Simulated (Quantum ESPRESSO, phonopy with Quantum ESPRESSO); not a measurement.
## SiC (F-43m): a volume series of phonon spectra

Wanted: mode Grüneisen parameters of SiC and a free-energy fit over volumes.

Calculated with Quantum ESPRESSO 7.5; DFT PBE+D3(BJ), scalar-relativistic, plane waves, GBRV ultrasoft pseudopotentials.

**Measured values to reproduce.**

For SiC, 3C polytype (zincblende) (single crystals from silicon oxide and carbon black reaction at 2800 K, annealed in air), “On melting of silicon carbide under pressure” (2012, arxiv:1210.3244) quotes earlier work: lattice constant a (a of cubic 3C-SiC starting crystals) 4.357 Å [Starting-material characterisation; no method, uncertainty or temperature given].

For SiC, zincblende 3C (polycrystalline, some 6H present) (un-implanted polycrystalline wafer, mainly 3C with some 6H), “The effects of helium, strontium, and silver triple ions implanted into SiC” (2023, pmc:10585298) gives, by Raman spectroscopy, 532 nm: Raman mode (TO, upper component of the split transverse peak) about 794.3 cm⁻¹ [polycrystalline mixed 3C/6H wafer; TO peak is split, unlike ideal 3C].

“Optical properties of silicon carbide for astrophysical applications I. New laboratory infrared reflectance spectra and optical constants” (2008, arxiv:0803.1210) reports for SiC, 3C (zinc blende), by FTIR reflectance, classical dispersion analysis (high-purity CVD 3C-SiC wafer, 292 K): infrared mode (TO at Gamma) about 797.5 cm⁻¹ [TO position from reflectance band and dispersion fit; imperfect surface polish].

This is a report of a sequence of runs, with most program output left out.

### Step 1. Starting point

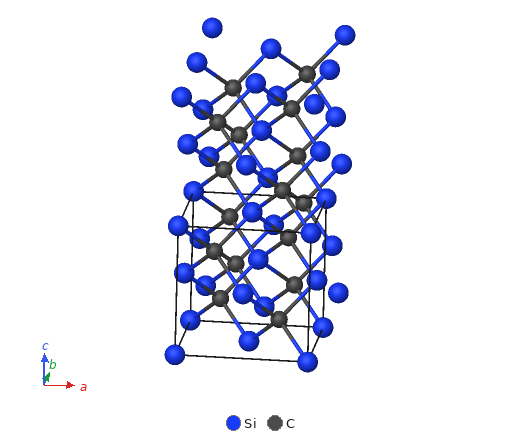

Start, viewed slightly off an axis; silicon blue, carbon dark grey. 1×2×2 cells are drawn. This picture shows the conventional cell, with its axes. Bonds to atoms that aren't drawn are left out. Some periodic images of atoms are drawn too.

Structure file:

```cif
data_structure
_symmetry_space_group_name_H-M 'P 1'
_symmetry_Int_Tables_number 1
_cell_length_a 3.0816
_cell_length_b 3.0816
_cell_length_c 3.0816
_cell_angle_alpha 60.000
_cell_angle_beta 60.000
_cell_angle_gamma 60.000
_cell_volume 20.69
loop_
_atom_site_label
_atom_site_type_symbol
_atom_site_fract_x
_atom_site_fract_y
_atom_site_fract_z
_atom_site_occupancy
Si1 Si 0.00000 0.00000 0.00000 1
C2 C 0.25000 0.25000 0.25000 1
```

### Step 2. Probe on a coarse mesh

Before spending time, one coarse run tells the gap and the pressure of the starting cell.

Contents of probe.in:

```
&control
   calculation = 'scf'
   prefix = 'x'
   outdir = './tmp'
   pseudo_dir = './pseudo'
   tprnfor = .true.
   tstress = .true.
   verbosity = 'high'
/
&system
   ibrav = 0
   nat = 2
   ntyp = 2
   ecutwfc = 45.0
   ecutrho = 270.0
   occupations = 'smearing'
   smearing = 'gaussian'
   degauss = 0.01
   vdw_corr = 'grimme-d3'
   dftd3_version = 4
   dftd3_threebody = .false.
/
&electrons
   conv_thr = 1.0d-07
   mixing_beta = 0.7
   electron_maxstep = 100
/
ATOMIC_SPECIES
 Si     28.0850  Si.upf
 C      12.0110  C.upf
CELL_PARAMETERS angstrom
     0.000000000    2.179000000    2.179000000
     2.179000000    0.000000000    2.179000000
     2.179000000    2.179000000    0.000000000
ATOMIC_POSITIONS crystal
 Si     0.000000000   0.000000000   0.000000000
 C      0.250000000   0.250000000   0.250000000
K_POINTS automatic
 8 8 8 0 0 0
```

Started as:

```bash
> OMP_NUM_THREADS=1 mpirun -n 8 pw.x -nk 8 -in probe.in > probe.out
```

Wall time 1.4 s (8 MPI ranks of Arm Neoverse V2, shared host).

This step gave:

- volume per atom: 10.35 Å³
- pressure: -1.624 GPa
- gap on the k-mesh: 1.369 eV

The start is under -1.6 GPa at this level and looks like an insulator or semiconductor on this mesh.

### Step 3. Relaxation

The vibrations must be taken about the equilibrium of this functional, not about the starting cell, so the structure is relaxed.

Contents of relax.in:

```
&control
   calculation = 'vc-relax'
   prefix = 'x'
   outdir = './tmp'
   pseudo_dir = './pseudo'
   tprnfor = .true.
   tstress = .true.
   forc_conv_thr = 2.0d-05
   etot_conv_thr = 1.0d-07
   nstep = 40
/
&system
   ibrav = 0
   nat = 2
   ntyp = 2
   ecutwfc = 45.0
   ecutrho = 270.0
   occupations = 'fixed'
   nbnd = 6
   vdw_corr = 'grimme-d3'
   dftd3_version = 4
   dftd3_threebody = .false.
/
&electrons
   conv_thr = 1.0d-11
   mixing_beta = 0.7
   electron_maxstep = 100
/
&ions
/
&cell
   press_conv_thr = 0.1
/
ATOMIC_SPECIES
 Si     28.0850  Si.upf
 C      12.0110  C.upf
CELL_PARAMETERS angstrom
     0.000000000    2.179000000    2.179000000
     2.179000000    0.000000000    2.179000000
     2.179000000    2.179000000    0.000000000
ATOMIC_POSITIONS crystal
 Si     0.000000000   0.000000000   0.000000000
 C      0.250000000   0.250000000   0.250000000
K_POINTS automatic
 10 10 10 0 0 0
```

Started as:

```bash
> OMP_NUM_THREADS=1 mpirun -n 8 pw.x -nk 8 -in relax.in > relax.out
```

Run time: 4.2 s. Hardware: 8 MPI ranks.

Step by step:

| step | energy less that of the first step (eV) | largest force (eV/Å) | volume (Å³) |
| --- | --- | --- | --- |
| 1 | 0.0000 | 0.0000 | 20.69 |
| 2 | -0.0008 | 0.0000 | 20.52 |
| 3 | -0.0008 | 0.0000 | 20.54 |
| 4 | -0.0008 | 0.0000 | 20.54 |
| 5 | -0.0007 | 0.0000 | 20.54 |

```
conventional cell, symmetrised  before  after  change
                         a (Å)   4.358  4.347  -0.3 %
                         b (Å)   4.358  4.347  -0.3 %
                         c (Å)   4.358  4.347  -0.3 %
              volume (Å³/atom)   10.35  10.27  -0.8 %
```

Final coordinates:

```xyz
2
Lattice="0.0000 2.1735 2.1735 2.1735 0.0000 2.1735 2.1735 2.1735 0.0000" Properties=species:S:1:pos:R:3 pbc="T T T"
Si    0.0000    0.0000    0.0000
C     1.0868    1.0868    1.0868
```

Numbers from this step:

```
volume per atom   : 10.27 Å³
pressure          : -0.003000 GPa
gap on the k-mesh : 1.363 eV
```

After the last step pw.x solved the final cell once more on a basis chosen for it, which moves the energy without moving the atoms.

### Step 4. Ground state at this cell

A tight ground state at this cell gives the energy of this member; its pressure is the stress at this cutoff, which can carry an offset from the finite basis.

Contents of scf.in:

```
&control
   calculation = 'scf'
   prefix = 'x'
   outdir = './tmp'
   pseudo_dir = './pseudo'
   tprnfor = .true.
   tstress = .true.
/
&system
   ibrav = 0
   nat = 2
   ntyp = 2
   ecutwfc = 45.0
   ecutrho = 270.0
   occupations = 'fixed'
   nbnd = 6
   vdw_corr = 'grimme-d3'
   dftd3_version = 4
   dftd3_threebody = .false.
/
&electrons
   conv_thr = 1.0d-12
   mixing_beta = 0.7
   electron_maxstep = 100
/
ATOMIC_SPECIES
 Si     28.0850  Si.upf
 C      12.0110  C.upf
CELL_PARAMETERS angstrom
     0.000000000    2.173538233    2.173538233
     2.173538233    0.000000000    2.173538233
     2.173538233    2.173538233    0.000000000
ATOMIC_POSITIONS crystal
 Si     0.000000000   0.000000000   0.000000000
 C      0.250000000   0.250000000   0.250000000
K_POINTS automatic
 12 12 12 0 0 0
```

Started as:

```bash
> OMP_NUM_THREADS=1 mpirun -n 8 pw.x -nk 8 -in scf.in > scf.out
```

The job ended after 2.1 s (8 MPI ranks; 16 s of CPU time).

This step gave:

| Quantity | Value |
| --- | --- |
| pressure | -0.004 GPa |

On a basis chosen for the relaxed cell the pressure is -0.004 GPa, small enough for phonons.

### Step 5. Ph1.000 field d3hess

Contents of d3hess.in:

```
&input
   prefix = 'x'
   outdir = './tmp'
   step = 0.001
/
```

Started as:

```bash
> d3hess.x -in d3hess.in > d3hess.out
```

Run time: 2.6 s. Hardware: 1 thread.

### Step 6. Zone-centre response

In a polar crystal the Born charges and ε∞ give the long-range dipole term that a finite supercell misses. They are those of this k-mesh and were not tested on a denser one; where the gap is small they converge slowly, and the LO modes with them.

Contents of ph.in:

```
phonons
&inputph
   prefix = 'x'
   outdir = './tmp'
   fildyn = 'x.dyn'
   tr2_ph = 1.0d-18
   epsil = .true.
/
0.000000000 0.000000000 0.000000000
```

scf.in is that of step 4.

Started as:

```bash
> OMP_NUM_THREADS=1 mpirun -n 8 ph.x -nk 8 -in ph.in > ph.out
```

The job ended after 15 s (8 MPI ranks).

This step gave:

* Γ frequencies: 2.18, 2.18, 2.18, 795.1, 795.1, 795.1 cm⁻¹ (negative: imaginary)
* Γ symmetry: T_2 G_15 P_4 I+R, T_2 G_15 P_4 I+R, T_2 G_15 P_4 I+R, T_2 G_15 P_4 I+R, T_2 G_15 P_4 I+R, T_2 G_15 P_4 I+R

ε∞:

```
6.93 0.00 0.00
0.00 6.93 0.00
0.00 0.00 6.93
```

Born charge (rows field, columns displacement), before the sum rule (e), principal values of the symmetric part by kind of site:

```
atom  atoms with these values    low  middle   high   mean
 Si1                        1   2.72    2.72   2.72   2.72
  C2                        1  -2.73   -2.73  -2.73  -2.73
```

In full for Si1:

```
2.72 0.00 0.00
0.00 2.72 0.00
0.00 0.00 2.72
```

The Born charges sum to zero within 0.0022 e; the rest is removed before use. Acoustic frequencies in this log differ from zero by the error of the sum rule, which ph.x does not impose.

### Step 7. Forces on a displaced cell

System of this step: SiC. The cell holds 54 atoms: 27 Si and 27 C. Its edges and angles: a = 9.222 Å, b = 9.222 Å, c = 9.222 Å, α = 60.0°, β = 60.0°, γ = 60.0°. It derives from SiC, repeated 3×3×3.

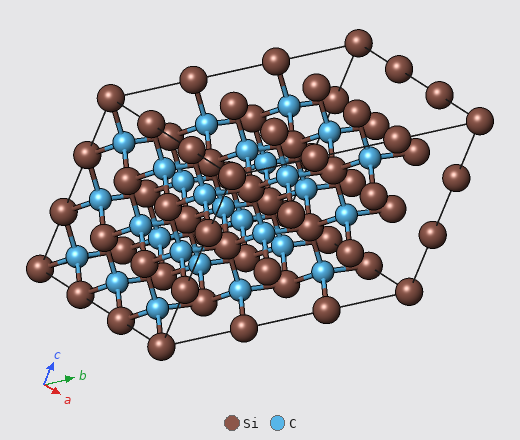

The cell of this step (silicon brown, carbon blue). Bonds to atoms that aren't drawn are left out. Some periodic images of atoms are drawn too.

Contents of disp-00002.in:

```
&control
   calculation = 'scf'
   prefix = 'x'
   outdir = './tmp'
   pseudo_dir = './pseudo'
   tprnfor = .true.
   disk_io = 'none'
/
&system
   ibrav = 0
   nat = 54
   ntyp = 2
   ecutwfc = 45.0
   ecutrho = 270.0
   occupations = 'fixed'
   nbnd = 110
   vdw_corr = 'grimme-d3'
   dftd3_version = 4
   dftd3_threebody = .false.
/
&electrons
   conv_thr = 1.0d-11
   mixing_beta = 0.7
   electron_maxstep = 100
/
ATOMIC_SPECIES
 Si     28.0850  Si.upf
 C      12.0110  C.upf
CELL_PARAMETERS angstrom
     0.000000000    6.520614699    6.520614699
     6.520614699    0.000000000    6.520614699
     6.520614699    6.520614699    0.000000000
ATOMIC_POSITIONS crystal
 Si     0.000000000   0.000000000   0.000000000
 Si     0.333333333   0.000000000   0.000000000
 Si     0.666666667   0.000000000   0.000000000
 Si     0.000000000   0.333333333   0.000000000
 Si     0.333333333   0.333333333   0.000000000
 Si     0.666666667   0.333333333   0.000000000
 Si     0.000000000   0.666666667   0.000000000
 Si     0.333333333   0.666666667   0.000000000
[... 42 atom lines left out ...]
 C      0.750000000   0.416666667   0.750000000
 C      0.083333333   0.750000000   0.750000000
 C      0.416666667   0.750000000   0.750000000
 C      0.750000000   0.750000000   0.750000000
K_POINTS automatic
 3 3 3 0 0 0
```

Started as:

```bash
> OMP_NUM_THREADS=1 mpirun -n 4 pw.x -nk 4 -in disp-00002.in > disp-00002.out
```

Elapsed: 9.7 min, on 4 MPI ranks.

This step gave:

| Quantity | Value |
| --- | --- |
| gap on the k-mesh | 1.505 eV |

Force (size) by element, in eV/Å:

| element | atoms | mean | spread (r.m.s.) | least | largest |
| --- | --- | --- | --- | --- | --- |
| Si | 27 | 0.022 | 0.045 | 0.001 | 0.181 |
| C | 27 | 0.028 | 0.092 | 0.001 | 0.494 |

The atoms with the largest values:

| atom | x, y, z (Å) | force (eV/Å) |
| --- | --- | --- |
| C28 | 1.09, 1.10, 1.10 | 0.014, -0.349, -0.349 |
| Si2 | 0.00, 2.17, 2.17 | -0.078, 0.116, 0.116 |
| Si1 | 0.00, 0.00, 0.00 | 0.066, 0.106, 0.106 |
| Si4 | 2.17, 0.00, 2.17 | -0.001, 0.039, 0.038 |
| Si10 | 2.17, 2.17, 0.00 | -0.001, 0.038, 0.039 |
| C29 | 1.09, 3.26, 3.26 | -0.010, 0.027, 0.027 |
| C30 | 1.09, 5.43, 5.43 | 0.010, 0.027, 0.027 |
| C31 | 3.26, 1.09, 3.26 | 0.021, -0.011, 0.016 |

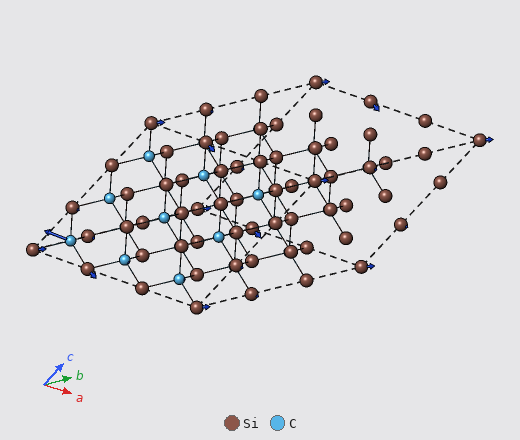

Force as arrows, the longest 0.494 eV/Å. Bonds to atoms that aren't drawn are left out. Some periodic images of atoms are drawn too.

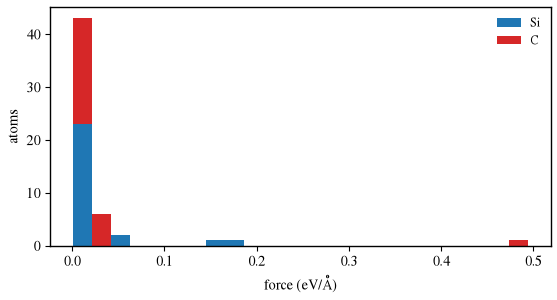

Force as a stacked histogram.

At this level the gap is 1.51 eV on the k-mesh of the self-consistent run, which can miss the band edges.

### Step 8. A displaced supercell

One atom (for the harmonic constants) or a pair of atoms (for the cubic ones) is moved by a few hundredths of an ångström; the forces on all atoms give a column of force constants. The threshold is tight because the forces are small.

disp-00001.in, as its differences from disp-00002.in of step 7:

```diff
@@ -33,3 +33,3 @@
 ATOMIC_POSITIONS crystal
- Si     0.000000000   0.000000000   0.000000000
+ Si     0.002168835   0.000000000   0.000000000
  Si     0.333333333   0.000000000   0.000000000
@@ -60,3 +60,3 @@
  Si     0.666666667   0.666666667   0.666666667
- C      0.085502168   0.083333333   0.083333333
+ C      0.083333333   0.083333333   0.083333333
  C      0.416666667   0.083333333   0.083333333
```

Started as:

```bash
> OMP_NUM_THREADS=1 mpirun -n 4 pw.x -nk 4 -in disp-00001.in > disp-00001.out
```

Wall time 9.8 min (4 MPI ranks).

### Step 9. Lattice dynamics at this volume, V/V0 1

This step: DFT PBE+D3(BJ), scalar-relativistic, plane waves, GBRV ultrasoft pseudopotentials (phonopy with Quantum ESPRESSO 4.10.0 / 7.5).

It took 9.8 min on 8 threads; 78 min of CPU time.

This step gave:

| Quantity | Value |
| --- | --- |
| point group | -43m |
| highest frequency | 968.3 cm⁻¹ |
| Debye temperature from the second moment | 1185 K |
| lowest frequency on the path | 0 cm⁻¹ |
| zero-point energy | 0.2212 eV/cell |
| Γ frequencies | 0, 0, 0, 795.3, 795.3, 795.3 cm⁻¹ (negative: imaginary) |

Phonopy, LO-TO term from ph.x's tensors. Phonon branches along the path, in cm⁻¹:

| point | branch 1 | branch 2 | branch 3 | branch 4 | branch 5 | branch 6 |
| --- | --- | --- | --- | --- | --- | --- |
| Γ | 0 | 0 | 0 | 795 | 795 | 968 |
| X | 368 | 368 | 624 | 770 | 770 | 849 |
| U | 350 | 442 | 567 | 762 | 762 | 857 |
| jump to K | 350 | 442 | 567 | 762 | 762 | 857 |
| Γ | 0 | 0 | 0 | 795 | 795 | 968 |
| L | 266 | 266 | 608 | 769 | 769 | 844 |
| W | 394 | 435 | 551 | 752 | 776 | 853 |
| X | 368 | 368 | 624 | 770 | 770 | 849 |

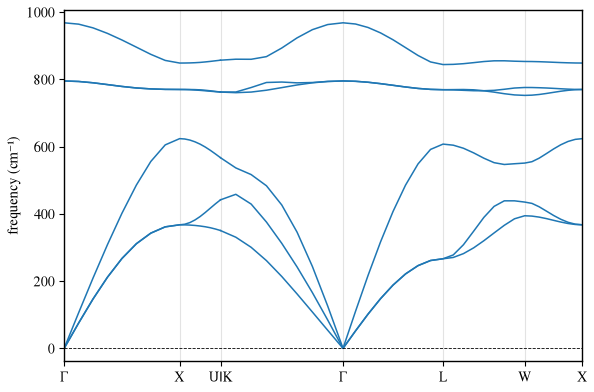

Phonon branches along the path.

Harmonic. Thermo, by row:

| T (K) | F_vib (meV/atom) | S (J/mol-atom/K) | C_V (J/mol-atom/K) |
| --- | --- | --- | --- |
| 0 | 110.6 | 0 | 0 |
| 50 | 110.6 | 0.085 | 0.29 |
| 100 | 110.4 | 0.804 | 2.308 |
| 150 | 109.6 | 2.285 | 5.243 |
| 200 | 108 | 4.209 | 8.27 |
| 250 | 105.2 | 6.363 | 11.08 |
| 300 | 101.3 | 8.602 | 13.48 |
| 350 | 96.32 | 10.83 | 15.46 |
| 400 | 90.14 | 13.01 | 17.04 |
| 450 | 82.85 | 15.09 | 18.3 |
| 500 | 74.51 | 17.07 | 19.31 |
| 550 | 65.18 | 18.95 | 20.12 |
| 600 | 54.89 | 20.73 | 20.78 |
| 650 | 43.71 | 22.42 | 21.32 |
| 700 | 31.67 | 24.01 | 21.76 |
| 750 | 18.84 | 25.53 | 22.13 |
| 800 | 5.23 | 26.96 | 22.44 |
| 850 | -9.1 | 28.33 | 22.7 |
| 900 | -24.12 | 29.64 | 22.93 |
| 950 | -39.81 | 30.88 | 23.12 |
| 1000 | -56.12 | 32.07 | 23.29 |

The modes has structure finer than the step of the table below, so its rows give means over 100 cm⁻¹, whole bins alone (the curve runs from -10 to 1005 cm⁻¹). Peaks (cm⁻¹: height): C 769.0: 0.0567, 858.4: 0.0279; Si 353.9: 0.0104, 551.9: 0.0121, 775.3: 0.0135, 858.4: 0.0025.

Phonopy on the run's constants, 21x21x21 mesh, Gaussian sigma 7.3 cm⁻¹. Modes against wavenumber; means over each step; values in 1/cm⁻¹/cell:

```
wavenumber (cm⁻¹)        C       Si
              100   1.7e-4   4.1e-4
              200   7.8e-4  0.00209
              300  0.00213  0.00750
              400  0.00135  0.00708
              500   6.0e-4  0.00398
              600   1.8e-4  0.00370
              700   3.0e-4   3.3e-5
              800   0.0173  0.00401
              900  0.00707  0.00111
```

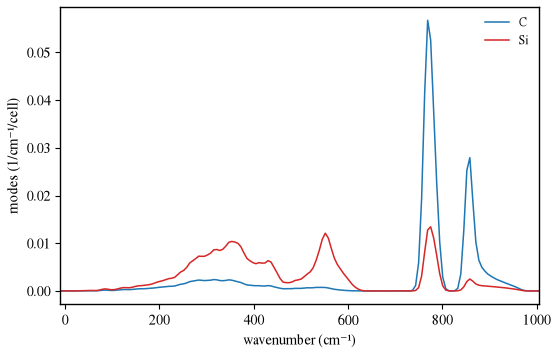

Modes, plotted against wavenumber.

No LO-TO term. Modes at Γ, with each element's share of the kinetic energy:

```
mode  frequency (cm⁻¹)  symmetry  Si %  C %
   1               0.0        T2    70   30
   2               0.0        T2    70   30
   3               0.0        T2    70   30
   4             795.3        T2    30   70
   5             795.3        T2    30   70
   6             795.3        T2    30   70
```

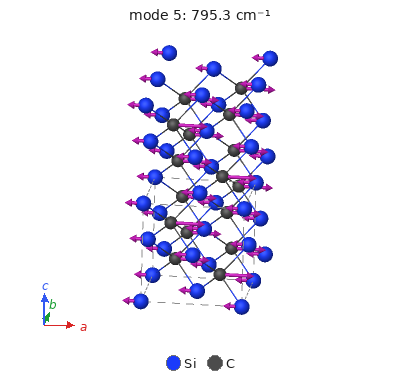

Displacement patterns of mode 5 at Γ; arrows are exaggerated. Bonds to atoms that aren't drawn are left out. 1×2×2 conventional cells are drawn. Some periodic images of atoms are drawn too.

No mode is imaginary beyond numerical noise along the path.

The time given is that of the 2 pw.x runs on displaced cells behind this step.

The supercell is 7.5 Å across at its narrowest and was not tested against a larger one: only its own wavevectors are exact, and acoustic branches between them, with the entropy at low temperature, can be off.

### Step 10. Ground state at this cell, V/V0 1.015

This step: DFT PBE+D3(BJ), scalar-relativistic, plane waves, GBRV ultrasoft pseudopotentials (Quantum ESPRESSO 7.5).

System of this step: SiC. The structure is cubic, space group F-43m (No. 216). Conventional cell: a = 4.369 Å, b = 4.369 Å, c = 4.369 Å, α = 90.00°, β = 90.00°, γ = 90.00°. Nearest to Si lie 4 C at 1.89 Å. C has 4 Si at 1.89 Å nearest. Farther neighbours are not listed.

Changes to scf.in since step 6:

```diff
@@ -29,5 +29,5 @@
 CELL_PARAMETERS angstrom
-     0.000000000    2.173538233    2.173538233
-     2.173538233    0.000000000    2.173538233
-     2.173538233    2.173538233    0.000000000
+     0.000000000    2.184352034    2.184352034
+     2.184352034    0.000000000    2.184352034
+     2.184352034    2.184352034    0.000000000
 ATOMIC_POSITIONS crystal
```

Started as:

```bash
> OMP_NUM_THREADS=1 mpirun -n 8 pw.x -nk 8 -in scf.in > scf.out
```

The job ended after 2.1 s (8 MPI ranks).

At this level the gap is 1.38 eV on the k-mesh of the self-consistent run, which can miss the band edges.

### Step 11. Ph1.015 field d3hess

d3hess.in is that of step 5.

Started as:

```bash
> d3hess.x -in d3hess.in > d3hess.out
```

It took 2.4 s on 1 thread.

### Step 12. Zone-centre response

ph.in is that of step 6.

scf.in is that of step 10.

Started as:

```bash
> OMP_NUM_THREADS=1 mpirun -n 8 ph.x -nk 8 -in ph.in > ph.out
```

The job ended after 14 s (8 MPI ranks; 1.9 min of CPU time).

ε∞:

```
6.97 0.00 0.00
0.00 6.97 0.00
0.00 0.00 6.97
```

The Born charges sum to zero within 0.0021 e; the rest is removed before use. Acoustic frequencies in this log differ from zero by the error of the sum rule, which ph.x does not impose.

### Step 13. Forces on a displaced cell

System of this step: SiC. The cell holds 54 atoms: 27 Si and 27 C. Its edges and angles: a = 9.267 Å, b = 9.267 Å, c = 9.267 Å, α = 60.0°, β = 60.0°, γ = 60.0°. It derives from SiC, repeated 3×3×3.

Changes to disp-00001.in since step 8:

```diff
@@ -29,7 +29,7 @@
 CELL_PARAMETERS angstrom
-     0.000000000    6.520614699    6.520614699
-     6.520614699    0.000000000    6.520614699
-     6.520614699    6.520614699    0.000000000
+     0.000000000    6.553056102    6.553056102
+     6.553056102    0.000000000    6.553056102
+     6.553056102    6.553056102    0.000000000
 ATOMIC_POSITIONS crystal
- Si     0.002168835   0.000000000   0.000000000
+ Si     0.002158098   0.000000000   0.000000000
  Si     0.333333333   0.000000000   0.000000000
```

Started as:

```bash
> OMP_NUM_THREADS=1 mpirun -n 4 pw.x -nk 4 -in disp-00001.in > disp-00001.out
```

Run time: 9 min. Hardware: 4 MPI ranks.

### Step 14. Phonons, V/V0 1.015

This step: DFT PBE+D3(BJ), scalar-relativistic, plane waves, GBRV ultrasoft pseudopotentials (phonopy with Quantum ESPRESSO 4.10.0 / 7.5).

Run time: 9.2 min. Hardware: 8 threads; 73 min of CPU time.

No mode is imaginary beyond numerical noise along the path. The highest zone-centre mode (no LO–TO term) moved by -1.7 % for a volume change of +1.5 %.

The time given is that of the 2 pw.x runs on displaced cells behind this step.

### Step 15. Ground state at this cell, V/V0 0.985

This step: DFT PBE+D3(BJ), scalar-relativistic, plane waves, GBRV ultrasoft pseudopotentials (Quantum ESPRESSO 7.5).

System of this step: SiC. Symmetry: F-43m, No. 216, cubic system. The conventional cell has a = 4.325 Å, b = 4.325 Å, c = 4.325 Å, α = 90.00°, β = 90.00°, γ = 90.00°. Nearest to Si lie 4 C at 1.87 Å. Nearest to C lie 4 Si at 1.87 Å. Farther neighbours are not listed.

Changes to scf.in since step 12:

```diff
@@ -29,5 +29,5 @@
 CELL_PARAMETERS angstrom
-     0.000000000    2.184352034    2.184352034
-     2.184352034    0.000000000    2.184352034
-     2.184352034    2.184352034    0.000000000
+     0.000000000    2.162615746    2.162615746
+     2.162615746    0.000000000    2.162615746
+     2.162615746    2.162615746    0.000000000
 ATOMIC_POSITIONS crystal
```

Started as:

```bash
> OMP_NUM_THREADS=1 mpirun -n 8 pw.x -nk 8 -in scf.in > scf.out
```

The job ended after 2.3 s (8 MPI ranks; 17 s of CPU time).

The run ends at a pressure of 3.44 GPa.

### Step 16. Ph0.985 field d3hess

d3hess.in is that of step 11.

Started as:

```bash
> d3hess.x -in d3hess.in > d3hess.out
```

Run time: 2.6 s. Hardware: 1 thread.

### Step 17. Born charges and dielectric tensor

ph.in is that of step 12.

scf.in is that of step 15.

Started as:

```bash
> OMP_NUM_THREADS=1 mpirun -n 8 ph.x -nk 8 -in ph.in > ph.out
```

Elapsed: 14 s, on 8 MPI ranks.

The Born charges sum to zero within 0.0022 e; the rest is removed before use. Acoustic frequencies in this log differ from zero by the error of the sum rule, which ph.x does not impose.

(Continued in part 2 of 2.)

[Logs are printed without paths, hosts, clocks, repeated set-up lines and the standing remarks that a program may print on its own settings, such as how far it seeks lower states.]

[Hosts, paths, dates, database ids (printed as entryN), source tags and the programs' standing remarks are cut or masked in the printed files.]

[A step with changed settings may run another functional than the one named; its input shows which.]

[Of the runs on displaced cells, only some may be shown.]
